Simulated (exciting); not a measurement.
# SrClF: the Cl K edge from the Bethe–Salpeter equation, part 2 of 3

Wanted: the near-edge spectrum and the bound core excitons at the Cl K edge of SrClF.

exciting sodium; X-ray absorption, core-level Bethe-Salpeter equation, exchange and statically screened direct term, Tamm-Dancoff, all-electron LAPW+lo LDA.

So far. Step 3 (A richer basis for the empty states): Against the first ground state the total energy moves by -8 meV an atom and the gap by -0.01 eV.

**4. Screening, kernels and BSE for Cl atom 3**

The absorber has 1 Sr at 3.07 Å, 4 Sr at 3.11 Å, 4 F at 3.23 Å and 4 Cl at 3.53 Å (13-fold, site symmetry 4mm).

Contents of input.xml:

```
<input>
  <title>SrClF</title>
  <structure speciespath="." autormt="false" epslat="1.0e-5">
    <crystal>
      <basevect>7.7968210162 0.0000000000 0.0000000000</basevect>
      <basevect>0.0000000000 7.7968210162 0.0000000000</basevect>
      <basevect>0.0000000000 0.0000000000 13.1485254001</basevect>
    </crystal>
    <species speciesfile="Sr.xml" rmt="2.464">
      <atom coord="0.0000000000 0.5000000000 0.7985000000"/>
      <atom coord="0.5000000000 0.0000000000 0.2015000000"/>
    </species>
    <species speciesfile="Cl.xml" rmt="2.300">
      <atom coord="0.0000000000 0.5000000000 0.3571000000"/>
      <atom coord="0.5000000000 0.0000000000 0.6429000000"/>
    </species>
    <species speciesfile="F.xml" rmt="2.108">
      <atom coord="0.5000000000 0.5000000000 0.0000000000"/>
      <atom coord="0.0000000000 0.0000000000 0.0000000000"/>
    </species>
  </structure>
  <groundstate do="skip" xctype="LDA_PW" ngridk="4 4 2" rgkmax="7" gmaxvr="14" nempty="8" swidth="0.001" maxscl="100" epsengy="1e-5"/>
  <xs xstype="BSE" ngridk="3 3 2" ngridq="3 3 2" vkloff="0.097 0.273 0.493" rgkmax="7" nempty="54" gqmax="3" lmaxapwwf="5" lmaxemat="2" broad="0.01654" tevout="true">
    <energywindow intv="100.174 101.791" points="439"/>
    <screening screentype="full" nempty="83"/>
    <BSE xas="true" xasspecies="2" xasatom="1" xasedge="K" bsetype="singlet" nstlxas="1 50"/>
    <qpointset>
      <qpoint>0 0 0</qpoint>
    </qpointset>
    <plan>
      <doonly task="xsgeneigvec"/>
      <doonly task="writepmatxs"/>
      <doonly task="scrgeneigvec"/>
      <doonly task="scrwritepmat"/>
      <doonly task="screen"/>
      <doonly task="scrcoulint"/>
      <doonly task="exccoulint"/>
    </plan>
  </xs>
</input>
```

Contents of input.xml for the last start (plan only):

```
  <plan>
    <doonly task="bse"/>
  </plan>
```

On the command line:

```sh
$ OMP_NUM_THREADS=1 mpirun -n 4 exciting
$ OMP_NUM_THREADS=4 exciting
```

Numbers of over 12 decimals in the logs are rounded to 6 here.

What it wrote:

```text
| EXCITING SODIUM started for task xsgeneigvec ( 301)                          =
One-shot GS runs for BSE calculations
One-shot GS runs for k+qmt/2 grids
Info(xsgeneigvec): Generating eigenvectors for Q-point      1
Info(xsgeneigvec): Generation of eigenvectors finished
| EXCITING SODIUM started for task writepmatxs ( 320)                          =
Info(writepmatxs): Momentum matrix elements finished
| EXCITING SODIUM started for task scrgeneigvec ( 401)                         =
One-shot GS runs for BSE calculations
One-shot GS runs for k+qmt/2 grids
Info(xsgeneigvec): Generating eigenvectors for Q-point      1
Using screening GS parameters.
Info(xsgeneigvec): Generation of eigenvectors finished
| EXCITING SODIUM started for task scrwritepmat ( 420)                         =
Info(writepmatxs): Momentum matrix elements finished
Info(scrwritepmat): Momentum matrix elements for screening finished
| EXCITING SODIUM started for task screen ( 430)                               =
Info(screenlauncher): Calculating screening for unshifted q-grid.
Info(screenlauncher): Number of q points:       6
Info(screenlauncher): lowest (partially)  unoccupied state:     25
Info(screenlauncher): highest (partially) occupied state  :     24
Info(screenlauncher): number of occupied states considered:   24
Info(screenlauncher): number of unoccupied states considered:   84
Info(screenlauncher): Starting loop over q-points
Info(screenlauncher): Screening for unshifted q-grid finished
Info(screenlauncher): Screening finished
| EXCITING SODIUM started for task scrcoulint ( 440)                           =
Info(scrcoulintlauncher): Setting up screened Coulomb interaction matrix W.
Info(scrcoulintlauncher): Using momentum transfer vectors from list :   1 to  1
Info(scrcoulintlauncher): Calculating screened Coulomb interaction matrix W
Info(scrcoulintlauncher): Momentum transfer list index: iqmt=  1
Info(scrcoulintlauncher): Momentum transfer: vqmtl=   0.000   0.000   0.000
Info(scrcoulintlauncher): Calculating RR block of W
Info(scrcoulint): Inspecting occupations...
Info(setranges_modxs): Number of non-reduced k-points:       18
Info(setranges_modxs): Number of states considered:       79
Info(setranges_modxs): Number of (partially) occupied states:       10
Info(setranges_modxs): Highest (partially) occupied states:       24
Info(setranges_modxs): Number of (partially) unoccupied states:       55
Info(setranges_modxs): Lowest (partially) unoccupied states:       25
Info(scrcoulint): Selecting transitions...
Info(select_transitions): Inspecting transitions in the  band interval:
  lowest occupied state:   1
  highest occupied state:   2
  lowest unoccupied state:  25
  highest unoccupied state:  74
  Opening gap with a scissor of:      0.000/H      0.000/eV
Info(select_transitions): Number of participating transitions:    1800
Info(scrcoulint): Size of file SCCLI will be about     0.025481 GB
Info(scrcoulint): Using q-grid
Info(scrcoulint): Number of reduced q-points:      6
Info(scrcoulint): Number of non-reduced q-points:     18
Info(scrcoulint): Calculating W(G1,G2,qr) fourier coefficients
Info(scrcoulint): Calculating W matrix elements
Info(scrcoulintlauncher): Screened coulomb interaction finished for iqmt=   1
| EXCITING SODIUM started for task exccoulint ( 441)                           =
Info(exccoulintlauncher): Setting up exchange interaction matrix V.
Info(exccoulintlauncher): Using momentum transfer vectors from list :   1 to  1
Info(exccoulintlauncher):Calculating exchange interaction matrix V
Info(exccoulintlauncher): Momentum transfer list index: iqmt=  1
Info(exccoulintlauncher): Momentum transfer: vqmtl=   0.000   0.000   0.000
Info(exccoulintlauncher): Calculating RR block of V
Info(exccoulint): Inspecting occupations...
Info(setranges_modxs): Number of non-reduced k-points:       18
Info(setranges_modxs): Number of states considered:       79
Info(setranges_modxs): Number of (partially) occupied states:       10
Info(setranges_modxs): Highest (partially) occupied states:       24
Info(setranges_modxs): Number of (partially) unoccupied states:       55
Info(setranges_modxs): Lowest (partially) unoccupied states:       25
Info(exccoulint): Selecting transitions...
Info(select_transitions): Inspecting transitions in the  band interval:
  lowest occupied state:   1
  highest occupied state:   2
  lowest unoccupied state:  25
  highest unoccupied state:  74
  Opening gap with a scissor of:      0.000/H      0.000/eV
Info(select_transitions): Number of participating transitions:    1800
Info(exccoulint): Size of file EXCLI will be about     0.025481 GB
Info(exccoulint): Generating plane wave matrix elements for momentum transfer iqmt=   1
  Timing (in seconds)	   :     437.878
Info(exccoulint): Generating V matrix elements
Info(exccoulint): Zeroing Coulomb potential at G+qmt index:  1
Info(exccoulintlauncher): Exchange interaction finished for iqmt=   1
| EXCITING SODIUM started for task bse ( 445)                                  =
Info(bselauncher): Init time:    0.771830
Info(bselauncher): Setting up and diagonalizing BSE Hamiltonian.
Info(bselauncher): Using momentum transfer vectors from list :   1 to  1
Info(bselauncher): Distributing qmt-points over   1 processes.
Info(bselauncher): BSE type: singlet
Info(bselauncher): Momentum transfer list index: iqmt=  1
Info(bselauncher): Momentum transfer: vqmtl=   0.000   0.000   0.000
Info(bse): Inspecting occupations...
Info(setranges_modxs): Number of non-reduced k-points:       18
Info(setranges_modxs): Number of states considered:       79
Info(setranges_modxs): Number of (partially) occupied states:       10
Info(setranges_modxs): Highest (partially) occupied states:       24
Info(setranges_modxs): Number of (partially) unoccupied states:       55
Info(setranges_modxs): Lowest (partially) unoccupied states:       25
Info(select_transitions): Inspecting transitions in the  band interval:
  lowest occupied state:   1
  highest occupied state:   2
  lowest unoccupied state:  25
  highest unoccupied state:  74
  Opening gap with a scissor of:      0.000/H      0.000/eV
Info(select_transitions): Number of participating transitions:    1800
Info(bse): Selecting transitions...
Info(bse):bsegap (eV):  2738.260179
Info(bse): Assembling BSE matrix
  RR/RA blocks of global BSE-Hamiltonian:
  Size of the Hamiltonian:    1800
  Number of k-points:      18
  Distributing matrix to   1 processes
  Local matrix shape   1800 x  1800
Info(bse): max local RAM needed for BSE matrices ~     0.048280 GB
Info(setup_bse_block): Setting up RR part of hamiltonian
Info(setup_bse_block): Singlet spin state
Info(bse): Diagonalizing RR Hamiltonian (TDA)
Info(bse): Invoking Lapack routine ZHEEVR
      1800 eigen solutions found in the interval:
         i1=       1 i2=    1800
Info(bse): Writing excition energies and oscillator strengths to text file.
Info(makespectrum_dist): Making spectrum using formula for coupling with time reversed AR basis.
Info(makespectrum_dist): Using formalism for vanishing momentum transfer.
Info(writederived): Writing quantities derived from the macroscopic dielectric function.
Info(bselauncher): Spectrum finished for iqmt=  1
Info(bselauncher): All done for BSE type singlet
```

Elapsed: 12 min, on 4 MPI ranks of Arm Neoverse V1, shared host.

Wall time by task: xsgeneigvec 6.8 s, writepmatxs 6.3 s, scrgeneigvec 5.5 s, scrwritepmat 4.7 s, screen 98 s, scrcoulint 2.1 min, exccoulint 7.4 min, bse 4.2 s.

The Cl K spectrum of Cl atom 3 (energy from the Kohn–Sham onset, core level to the lowest empty state found on the meshes used, 2737.89 eV; the ground-state mesh sets it, and the shifted mesh has its lowest transition 0.37 eV above it; Im ε scaled to the maximum of the singlet run; cut below the end of the band set):

| E (eV) | isotropic | ε ⊥ c | ε ∥ c |
| --- | --- | --- | --- |
| -4.0 | 0.02 | 0.02 | 0.02 |
| -3.0 | 0.03 | 0.04 | 0.03 |
| -2.0 | 0.07 | 0.07 | 0.05 |
| -1.0 | 0.21 | 0.24 | 0.14 |
| 0.0 | 0.96 | 1.11 | 0.67 |
| 1.0 | 0.59 | 0.57 | 0.62 |
| 2.0 | 0.32 | 0.33 | 0.32 |
| 3.0 | 0.24 | 0.21 | 0.31 |
| 4.0 | 0.20 | 0.16 | 0.28 |
| 5.0 | 0.18 | 0.15 | 0.23 |
| 6.0 | 0.14 | 0.12 | 0.17 |
| 7.0 | 0.15 | 0.16 | 0.13 |
| 8.0 | 0.14 | 0.16 | 0.09 |
| 9.0 | 0.18 | 0.20 | 0.12 |
| 10.0 | 0.12 | 0.13 | 0.12 |
| 11.0 | 0.12 | 0.11 | 0.15 |
| 12.0 | 0.16 | 0.14 | 0.20 |
| 13.0 | 0.17 | 0.14 | 0.22 |
| 14.0 | 0.14 | 0.15 | 0.11 |
| 15.0 | 0.11 | 0.13 | 0.07 |
| 16.0 | 0.14 | 0.18 | 0.06 |
| 17.0 | 0.12 | 0.14 | 0.07 |
| 18.0 | 0.11 | 0.12 | 0.09 |
| 19.0 | 0.12 | 0.13 | 0.11 |

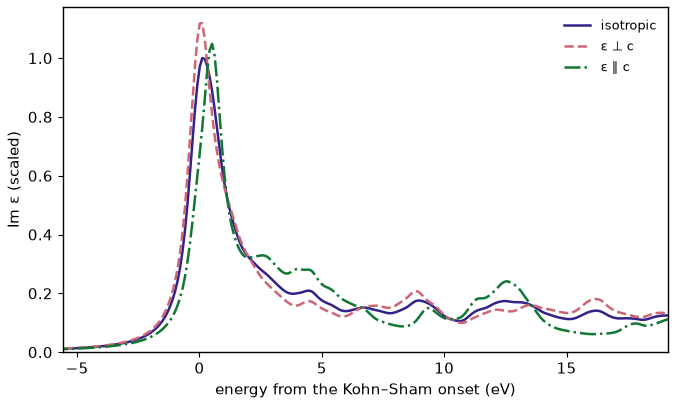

The Cl K edge of Cl atom 3.

Maxima (height): 0.1 eV (1.00), 6.7 eV (0.15), 8.9 eV (0.18) and 12.4 eV (0.17).

The Hamiltonian has 1800 rows. The lowest groups of eigenvalues and the brightest ones, on the scale above (the program counts from the shifted mesh's onset, 0.37 eV higher). Core spinors bring spin-forbidden partners, so dark means forbidden by spin or by symmetry, and the shifted mesh splits states that symmetry would keep together:

| energy (eV) | states within 10 meV | relative strength |
| --- | --- | --- |
| -1.316 | 2 | 0.0037 |
| -1.031 | 2 | 0.014 |
| -0.457 | 2 | 3.0e-4 |
| -0.266 | 2 | 0.48 |
| -0.188 | 2 | 0.039 |
| -0.120 | 2 | 0.042 |
| -0.091 | 2 | 0.17 |
| -0.066 | 2 | 0.26 |
| 0.107 | 2 | 1.00 |
| 0.296 | 2 | 0.22 |
| 0.423 | 2 | 0.41 |
| 0.574 | 2 | 0.21 |

**5. Independent particles**

input.xml, as its differences from that of step 4:

```diff
@@ -25,3 +25,3 @@
     <screening screentype="full" nempty="83"/>
-    <BSE xas="true" xasspecies="2" xasatom="1" xasedge="K" bsetype="singlet" nstlxas="1 50"/>
+    <BSE xas="true" xasspecies="2" xasatom="1" xasedge="K" bsetype="IP" nstlxas="1 50"/>
     <qpointset>
@@ -30,9 +30,3 @@
     <plan>
-      <doonly task="xsgeneigvec"/>
-      <doonly task="writepmatxs"/>
-      <doonly task="scrgeneigvec"/>
-      <doonly task="scrwritepmat"/>
-      <doonly task="screen"/>
-      <doonly task="scrcoulint"/>
-      <doonly task="exccoulint"/>
+      <doonly task="bse"/>
     </plan>
```

On the command line:

```sh
$ OMP_NUM_THREADS=4 exciting
```

What it wrote:

```text
| EXCITING SODIUM started for task bse ( 445)                                  =
Info(bselauncher): Init time:    0.773160
Info(bselauncher): Setting up and diagonalizing BSE Hamiltonian.
Info(bselauncher): Using momentum transfer vectors from list :   1 to  1
Info(bselauncher): Distributing qmt-points over   1 processes.
Info(bselauncher): BSE type: IP
Info(bselauncher): Momentum transfer list index: iqmt=  1
Info(bselauncher): Momentum transfer: vqmtl=   0.000   0.000   0.000
Info(bse): Inspecting occupations...
Info(setranges_modxs): Number of non-reduced k-points:       18
[...]
highest unoccupied state:  74
  Opening gap with a scissor of:      0.000/H      0.000/eV
Info(select_transitions): Number of participating transitions:    1800
Info(bse): Selecting transitions...
Info(bse):bsegap (eV):  2738.260179
Info(bse): IP requested, nothing much to do
Info(bse): Writing excition energies and oscillator strengths to text file.
Info(makespectrum_dist): Making spectrum using formula for coupling with time reversed AR basis.
Info(makespectrum_dist): Using formalism for vanishing momentum transfer.
Info(writederived): Writing quantities derived from the macroscopic dielectric function.
Info(bselauncher): Spectrum finished for iqmt=  1
Info(bselauncher): All done for BSE type IP
```

The job ended after 1.5 s (4 threads).

Maxima (height): 3.9 eV (0.41), 5.7 eV (0.28), 7.8 eV (0.23), 10.6 eV (0.26) and 14.8 eV (0.25); 1 lower ones aren't listed. The spectrum differs from the singlet run by 85 % r.m.s. Moving the earlier curve by +3.1 eV leaves 45 %. The highest maximum lies at 3.9 eV (0.41), against 0.1 eV (1.00).

**6. Exchange alone**

input.xml, as its differences from that of step 5:

```diff
@@ -25,3 +25,3 @@
     <screening screentype="full" nempty="83"/>
-    <BSE xas="true" xasspecies="2" xasatom="1" xasedge="K" bsetype="IP" nstlxas="1 50"/>
+    <BSE xas="true" xasspecies="2" xasatom="1" xasedge="K" bsetype="RPA" nstlxas="1 50"/>
     <qpointset>
```

On the command line:

```sh
$ OMP_NUM_THREADS=4 exciting
```

What it wrote:

```text
| EXCITING SODIUM started for task bse ( 445)                                  =
Info(bselauncher): Init time:    0.768946
Info(bselauncher): Setting up and diagonalizing BSE Hamiltonian.
Info(bselauncher): Using momentum transfer vectors from list :   1 to  1
Info(bselauncher): Distributing qmt-points over   1 processes.
Info(bselauncher): BSE type: RPA
Info(bselauncher): Momentum transfer list index: iqmt=  1
Info(bselauncher): Momentum transfer: vqmtl=   0.000   0.000   0.000
Info(bse): Inspecting occupations...
Info(setranges_modxs): Number of non-reduced k-points:       18
[...]
Info(setup_bse_block): Setting up RR part of hamiltonian
Info(setup_bse_block): Using RPA approximation
Info(bse): Diagonalizing RR Hamiltonian (TDA)
Info(bse): Invoking Lapack routine ZHEEVR
      1800 eigen solutions found in the interval:
         i1=       1 i2=    1800
Info(bse): Writing excition energies and oscillator strengths to text file.
Info(makespectrum_dist): Making spectrum using formula for coupling with time reversed AR basis.
Info(makespectrum_dist): Using formalism for vanishing momentum transfer.
Info(writederived): Writing quantities derived from the macroscopic dielectric function.
Info(bselauncher): Spectrum finished for iqmt=  1
Info(bselauncher): All done for BSE type RPA
```

The job ended after 6 s (4 threads).

Maxima (height): 3.9 eV (0.41), 5.7 eV (0.28), 7.8 eV (0.23), 10.6 eV (0.26) and 14.8 eV (0.25); 1 lower ones aren't listed. The spectrum is that of the independent-particle run within 1 %.

**7. Local-field cutoff**

Changed against the first singlet run: cutoff of the kernels (bohr⁻¹) from 3 to 1.5.

input.xml, as its differences from that of step 6:

```diff
@@ -22,6 +22,6 @@
   <groundstate do="skip" xctype="LDA_PW" ngridk="4 4 2" rgkmax="7" gmaxvr="14" nempty="8" swidth="0.001" maxscl="100" epsengy="1e-5"/>
-  <xs xstype="BSE" ngridk="3 3 2" ngridq="3 3 2" vkloff="0.097 0.273 0.493" rgkmax="7" nempty="54" gqmax="3" lmaxapwwf="5" lmaxemat="2" broad="0.01654" tevout="true">
+  <xs xstype="BSE" ngridk="3 3 2" ngridq="3 3 2" vkloff="0.097 0.273 0.493" rgkmax="7" nempty="54" gqmax="1.5" lmaxapwwf="5" lmaxemat="2" broad="0.01654" tevout="true">
     <energywindow intv="100.174 101.791" points="439"/>
     <screening screentype="full" nempty="83"/>
-    <BSE xas="true" xasspecies="2" xasatom="1" xasedge="K" bsetype="RPA" nstlxas="1 50"/>
+    <BSE xas="true" xasspecies="2" xasatom="1" xasedge="K" bsetype="singlet" nstlxas="1 50"/>
     <qpointset>
@@ -30,3 +30,6 @@
     <plan>
-      <doonly task="bse"/>
+      <doonly task="xsgeneigvec"/>
+      <doonly task="screen"/>
+      <doonly task="scrcoulint"/>
+      <doonly task="exccoulint"/>
     </plan>
```

Contents of input.xml for the last start (plan only):

```
  <plan>
    <doonly task="bse"/>
  </plan>
```

On the command line:

```sh
$ OMP_NUM_THREADS=1 mpirun -n 4 exciting
$ OMP_NUM_THREADS=4 exciting
```

What it wrote:

```text
| EXCITING SODIUM started for task xsgeneigvec ( 301)                          =
One-shot GS runs for BSE calculations
One-shot GS runs for k+qmt/2 grids
Info(xsgeneigvec): Generating eigenvectors for Q-point      1
Info(xsgeneigvec): Generation of eigenvectors finished
| EXCITING SODIUM started for task screen ( 430)                               =
Info(screenlauncher): Calculating screening for unshifted q-grid.
Info(screenlauncher): Number of q points:       6
Info(screenlauncher): lowest (partially)  unoccupied state:     25
[...]
Info(setup_bse_block): Setting up RR part of hamiltonian
Info(setup_bse_block): Singlet spin state
Info(bse): Diagonalizing RR Hamiltonian (TDA)
Info(bse): Invoking Lapack routine ZHEEVR
      1800 eigen solutions found in the interval:
         i1=       1 i2=    1800
Info(bse): Writing excition energies and oscillator strengths to text file.
Info(makespectrum_dist): Making spectrum using formula for coupling with time reversed AR basis.
Info(makespectrum_dist): Using formalism for vanishing momentum transfer.
Info(writederived): Writing quantities derived from the macroscopic dielectric function.
Info(bselauncher): Spectrum finished for iqmt=  1
Info(bselauncher): All done for BSE type singlet
```

The job ended after 2.3 min (4 MPI ranks).

These settings are cheaper. The spectrum differs from the singlet run by 22 % r.m.s. Moving the earlier curve by +0.3 eV leaves 11 %. The highest maximum lies at 0.4 eV (0.84), against 0.1 eV (1.00). The first bright state moves from -0.27 to -0.21 eV. The kernels miss the short-range part of the Coulomb interaction, its components above their cutoff.

| E (eV) | first run | this run |
| --- | --- | --- |
| -4.0 | 0.02 | 0.02 |
| -3.0 | 0.03 | 0.03 |
| -2.0 | 0.07 | 0.05 |
| -1.0 | 0.21 | 0.13 |
| 0.0 | 0.96 | 0.64 |
| 1.0 | 0.59 | 0.66 |
| 2.0 | 0.32 | 0.36 |
| 3.0 | 0.24 | 0.27 |
| 4.0 | 0.20 | 0.23 |
| 5.0 | 0.18 | 0.20 |
| 6.0 | 0.14 | 0.15 |
| 7.0 | 0.15 | 0.16 |
| 8.0 | 0.14 | 0.14 |
| 9.0 | 0.18 | 0.19 |
| 10.0 | 0.12 | 0.14 |
| 11.0 | 0.12 | 0.12 |
| 12.0 | 0.16 | 0.17 |
| 13.0 | 0.17 | 0.18 |
| 14.0 | 0.14 | 0.15 |
| 15.0 | 0.11 | 0.12 |
| 16.0 | 0.14 | 0.15 |
| 17.0 | 0.12 | 0.13 |
| 18.0 | 0.11 | 0.12 |
| 19.0 | 0.12 | 0.14 |

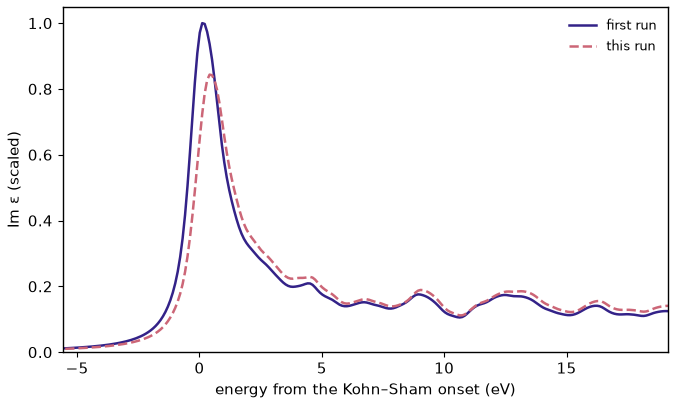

This run beside the first singlet run.

(Continued in part 3 of 3.)

[Banner, clock and machine lines of the logs are left out without a mark of their own.]

[Logs are printed without paths, hosts, clocks, repeated set-up lines and the standing remarks that a program may print on its own settings, such as how far it seeks lower states.]

[Hosts, paths, dates, database ids (printed as entryN), source tags and the programs' standing remarks are cut or masked in the printed files.]
